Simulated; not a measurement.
**Rb₂ScTlBr₆: densities and their changes**

Space group Fm-3m; the calculation finds a residual pressure of about −2 GPa at this fixed cell. The cell comes from a database of computed structures, not from a measurement.

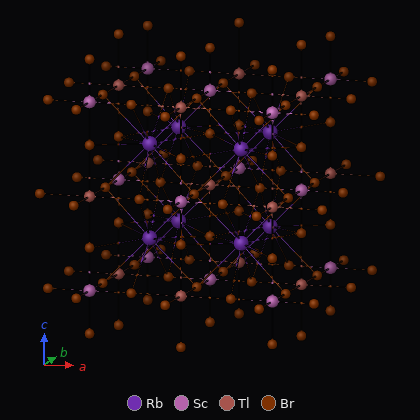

The conventional cell.

Input

```
crystal:
  lattice:
    - [0.0, 5.842244, 5.842244]
    - [5.842244, 0.0, 5.842244]
    - [5.842244, 5.842244, 0.0]
  atoms:
    - { symbol: Rb, position: [0.75, 0.75, 0.75] }
    - { symbol: Rb, position: [0.25, 0.25, 0.25] }
    - { symbol: Sc, position: [0.0, 0.0, 0.0] }
    - { symbol: Tl, position: [0.5, 0.5, 0.5] }
    - { symbol: Br, position: [0.772146, 0.227854, 0.227854] }
    - { symbol: Br, position: [0.227854, 0.227854, 0.772146] }
    - { symbol: Br, position: [0.227854, 0.772146, 0.772146] }
    - { symbol: Br, position: [0.227854, 0.772146, 0.227854] }
    - { symbol: Br, position: [0.772146, 0.227854, 0.772146] }
    - { symbol: Br, position: [0.772146, 0.772146, 0.227854] }
basis:
  ecutwfc: 420
  fft_grid_basis: typed
kpoints:
  mp_grid: { grid: [4, 4, 4] }
hamiltonian:
  xc: lda
  pseudopotentials: { kind: paw }
scf:
  occupations: { method: gaussian, width: 0.05 }
output:
  forces: true
  stress: true
  eigenvalues: true
  bader: true
  write_density: true
  volumetric_format: npy
  elf: true
```

Run with:

```sh
dft run input.yaml --threads 2 --pin off --max-ram 4096MiB --backend cpu --events-out ev --progress --plain --runs-dir out
```

The picture shows the conventional cell (a = 11.68 Å, b = 11.68 Å, c = 11.68 Å, α = 90.00°, β = 90.00°, γ = 90.00°).

Theory: DFT LDA, scalar-relativistic, plane waves, PAW.

Core electrons are frozen (PAW), so the maps are meaningful between the atoms, not at the nuclei.

Part 1: Bonding charge

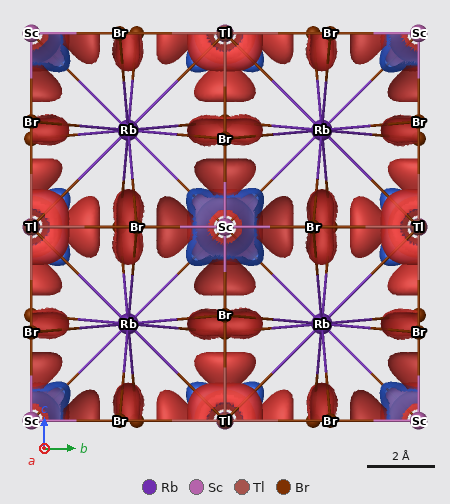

Bonding charge density, ρ(crystal) − Σ ρ(neutral atoms): red surfaces at +0.015 and blue ones at −0.015 e/Å³, in the conventional cell seen along the a axis (the regions close to the nuclei are left out). Cores are masked to 1.0 Å (Rb), 1.0 Å (Sc), 0.9 Å (Tl) and 0.8 Å (Br).

> Read the map: where is density gained and where lost?

Br–Sc (2.66 Å): Δρ is +0.07 e/Å³ at the midpoint, with a peak of 0.08 e/Å³ 1.1 Å from Br: bond charge of a polar bond.
Br–Tl (3.18 Å): Δρ is about zero at the midpoint, so little or no bond charge builds up halfway.
Over the whole cell, outside the masked cores, the largest gain, 0.08 e/Å³, lies 1.1 Å from a bromine nucleus and 1.6 Å from a scandium one, and the largest loss lies at the edge of the masked core of Sc.
In all about 0.15 e an atom is rearranged against the free atoms.
Bader charges: Rb +0.90, Sc +1.78, Tl +0.63 and Br −0.70 e.

Part 2: States by energy

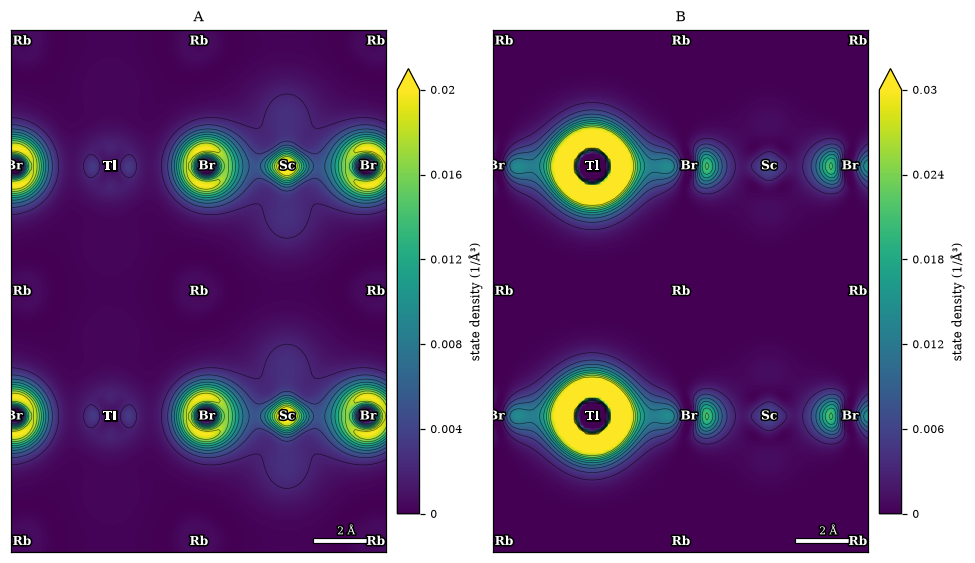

Rb₂ScTlBr₆: densities of the states in two energy windows, on the (110) plane of the conventional cell.

> Match the panels to the energy ranges (zero at the valence-band maximum): −4.91 to −4.53 eV and −2.1 to −1.0 eV.

Panel A: −2.1 to −1.0 eV, the middle third of the upper valence band, mainly Br 4p (85 %).
Panel B: −4.91 to −4.53 eV, a separate group of bands, mainly Tl 6s (65 %) and Br 4p (35 %).
The characters are Löwdin shares on a minimal set of atomic orbitals.

Part 3: Taking out a sublattice

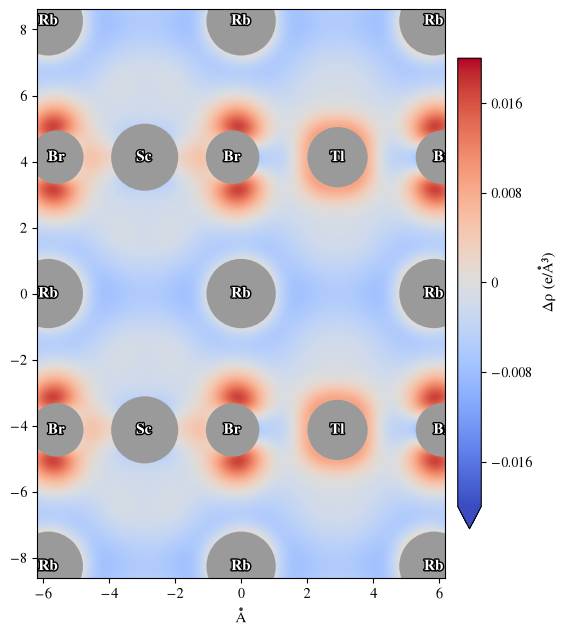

Density of the crystal less the densities of its Rb sublattice and of the rest (Sc, Tl and Br), each computed alone with the atoms in place (the rest with spin, the Rb sublattice without): a map on the (011) plane of the conventional cell, with grey discs over the atomic cores. Cores are masked to 1.0 Å (Rb), 1.0 Å (Sc), 0.9 Å (Tl) and 0.8 Å (Br).

> Which way does charge flow, and where does it go?

Over the whole cell, outside the masked cores, the largest gain, 0.017 e/Å³, lies 1.0 Å from a bromine nucleus, and the largest loss, 0.007 e/Å³, lies 1.7 Å from a rubidium nucleus.
About 0.4 e is rearranged for each Rb atom.
By Bader's partition Rb carries +0.90 e, so it gives electrons to the rest.

> What is E(crystal) − E(Rb sublattice) − E(rest) for each Rb atom?

E(crystal) − E(Rb sublattice) − E(rest) is −5.1 eV for each Rb atom (negative: bound). The references are the frozen sublattices, not the elements, so this isn't a formation energy. A moment in a sublattice run without spin would make it less negative.

Run times: 54 s (base cell), 12 s (state densities), 60 s (the rest) and 5.3 s (sublattice Rb), on 2 threads of Arm Neoverse N1, with other jobs on the host.
